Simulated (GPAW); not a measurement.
## Energy-loss spectra of Nb at finite momentum

Wanted: the plasmon energy of Nb and how it moves with q. The cell comes from an older database entry, whose edges can differ from later determinations, mostly by under a per cent.

Program: GPAW 26.7.0. Level of theory: DFT, PBE, plane-wave PAW (GPAW data sets), scalar-relativistic, RPA, finite momentum transfer. Results are calculated unless marked as measured.

The database entry behind the starting cell differs from later determinations by our own check (about 0.8 % long, hydrogen-cycled sample), so it need not match the best structure at ambient conditions.

## (1) The starting structure

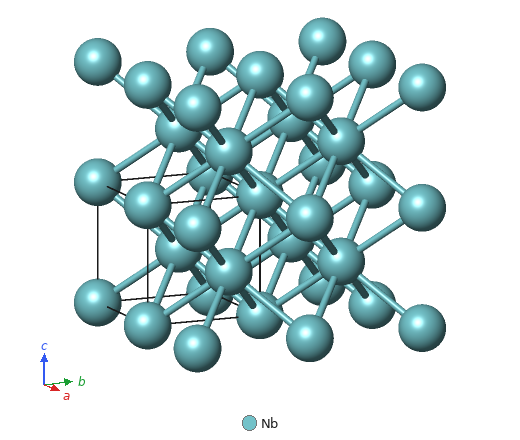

The cell as given, slightly off an axis (niobium teal). 2×2×2 cells are drawn. This picture shows the conventional cell, with its axes. Some periodic images of atoms are drawn too.

As a file:

```
Nb
1.0
    -1.66395    1.66395    1.66395
     1.66395   -1.66395    1.66395
     1.66395    1.66395   -1.66395
Nb
1
Direct
  0.00000 0.00000 0.00000
```

## (2) Loss at finite momentum

The inverse dielectric function at finite momentum is what electrons and inelastic X-rays measure.

Input file eels.py:

```python
import numpy as np
from gpaw.response.df import DielectricFunction

df = DielectricFunction('full.gpw', frequencies={'type': 'nonlinear', 'domega0': 0.03, 'omega2': 8},
                        ecut=50,
                        eta=0.15,
                        nbands=24,
                        txt='df.txt')
for i, q_c in enumerate([[0.0555555556, 0.0000000000, 0.0000000000], [0.1666666667, 0.0000000000, 0.0000000000], [0.2222222222, 0.0000000000, 0.0000000000], [0.2777777778, 0.0000000000, 0.0000000000], [0.3333333333, 0.0000000000, 0.0000000000], [0.4444444444, 0.0000000000, 0.0000000000]]):
    df.get_eels_spectrum(xc='RPA', q_c=np.array(q_c), filename=f'eels_{i}.csv')
```

Command:

```sh
$ OMP_NUM_THREADS=1 python eels.py
```

Numbers of over 12 decimals in the logs are rounded to 6 here.

Log:

```text
Using integrator: PointIntegrator
NonLinearFrequencyDescriptor(from 0.000 to 104.051 eV, 544 points)
Nonperiodic BCs:  [False False False]
Using integrator: PointIntegrator
NonLinearFrequencyDescriptor(from 0.000 to 104.051 eV, 544 points)
Nonperiodic BCs:  [False False False]
Using integrator: PointIntegrator

Calculating chi0 body with:
    Ground state adapter containing:
    Number of spins: 1
    Number of kpoints: 5832
    Number of irreducible kpoints: 195
    Number of completely occupied states: 5
    Number of partially occupied states: 8

    Linear response parametrization:
    q_c: [0.0555555556, 0.0, 0.0]
    Number of frequency points: 544
    Planewave cutoff: 50.0
    Number of bands: 24
    Number of planewaves: 13
    Broadening (eta): 0.15

Integrating chi0 body.

Symmetries of q_c:
    Direct symmetries (Uq -> q): 4
    Indirect symmetries (TUq -> q): 0
In total 4 allowed symmetries.

1629 groups of equivalent kpoints. 72.067901% reduction.

Integral kind: spectral function
```

Run time: 1.9 min. Hardware: 1 thread of Arm Neoverse V1, shared host; peak memory 0.19 GiB.

Read-outs, printed or worked out from the files:

* centre of weight of the strongest loss peak in the window: 21.44 eV

The loss function −Im 1/ε(q,E) has structure finer than the step of the table below, so its rows give means over 2.5 eV, whole bins alone (the curve runs from 0 to 36 eV). Peaks (eV: height): q = 0.15 Å⁻¹ 21.62: 3.89; q = 0.45 Å⁻¹ 10.17: 0.789, 21.08: 3.01; q = 0.59 Å⁻¹ 10.24: 0.816, 21.35: 2.61; q = 0.74 Å⁻¹ 10.38: 0.731, 21.35: 2.26; q = 0.89 Å⁻¹ 10.74: 0.640, 21.22: 1.89.

The momentum lies along (0.00, 0.71, 0.71); sum at mesh points, not converged in k. Table of loss function −Im 1/ε(q,E) by energy loss; means over each step:

```
energy loss (eV)  q = 0.15 Å⁻¹  q = 0.45 Å⁻¹  q = 0.59 Å⁻¹  q = 0.74 Å⁻¹  q = 0.89 Å⁻¹  q = 1.19 Å⁻¹
             2.5        0.0464        0.0398        0.0409        0.0450        0.0509        0.0647
             5.0        0.0486        0.0636        0.0754        0.0874         0.102         0.126
             7.5         0.117         0.134         0.139         0.147         0.159         0.162
            10.0         0.447         0.500         0.528         0.512         0.471         0.376
            12.5         0.439         0.346         0.301         0.295         0.302         0.279
            15.0         0.406         0.402         0.387         0.361         0.332         0.302
            17.5         0.829         0.797         0.755         0.695         0.642         0.560
            20.0          2.18          2.01          1.81          1.62          1.41         0.959
            22.5          2.48          2.16          1.96          1.71          1.46          1.02
            25.0         0.523         0.697         0.811         0.896         0.920         0.809
            27.5         0.214         0.274         0.332         0.405         0.471         0.490
            30.0         0.201         0.219         0.237         0.269         0.317         0.421
            32.5         0.271         0.271         0.281         0.293         0.308         0.351
```

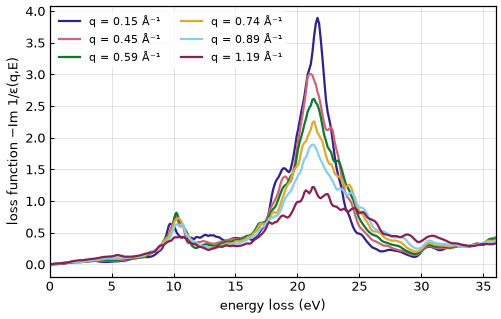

Loss function −Im 1/ε(q,E) against energy loss.

## (3) Summary of results

```
centre of weight of the strongest loss peak in the window (loss at finite momentum, q = 0.15 per Å) : 21.4 eV
```

At q = 0.15 Å⁻¹ the loss function has distinct maxima near 9.7 eV and 21.6 eV. Loss at finite momentum: the centre of weight of the main loss peak, taken over the points above half height, moves from 21.4 eV at q = 0.15 Å⁻¹ to 22.0 eV at 1.19 Å⁻¹. Heights and fine structure depend on the k-mesh and the broadening typed. The window ends at 36 eV, and stronger loss can lie above it. 

[Machine, clock and banner lines and Python warnings are left out of the logs.]

[Logs are printed without paths, hosts, clocks, repeated set-up lines and the standing remarks that a program may print on its own settings, such as how far it seeks lower states.]

[Hosts, paths, dates, database ids (printed as entryN), source tags and the programs' standing remarks are cut or masked in the printed files.]
